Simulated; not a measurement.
# Relaxation around a K interstitial in KCl

A K interstitial in KCl, a crystal with space group Fm3̄m: neutral, in a supercell of 55 atoms whose total spin moment was set to 1 μB. The atoms were relaxed with PBEsol.

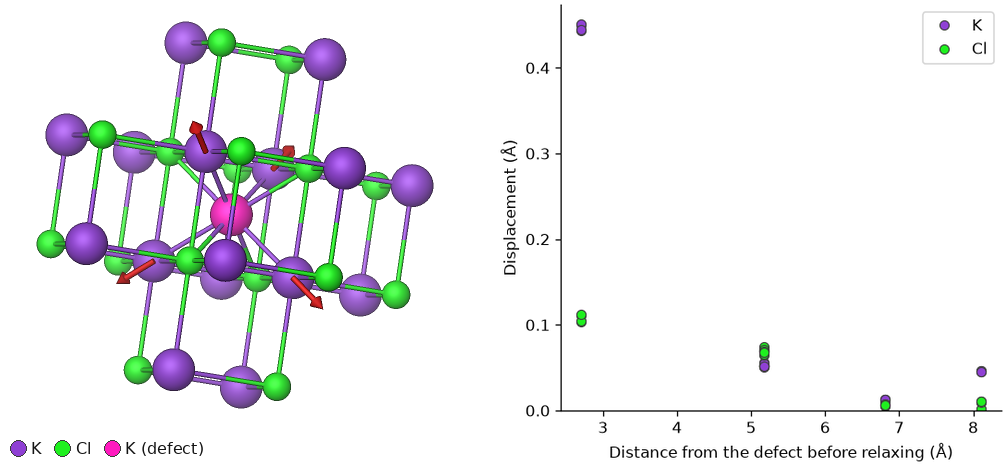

Left: the surroundings of the defect before relaxing, with arrows 3 times as long as the displacements. Right: how far each other atom moves.

The nearest neighbours of the K atom are four Cl and four K. Their distance from it grows from 2.70 to 2.98 Å on average. They don't all do so alike: afterwards they lie between 2.81 and 3.15 Å away. The largest displacement of another atom is 0.45 Å; beyond 6.6 Å, half the shortest distance between a defect and its periodic image, no atom moves by more than 0.05 Å.

Run time: 2.5 min on 4 threads of Arm Neoverse V2, shared host (relaxation of atoms, PBEsol, spin-polarised, K28Cl27, 55 atoms, k-mesh 1×1×1, cutoff 420 eV).
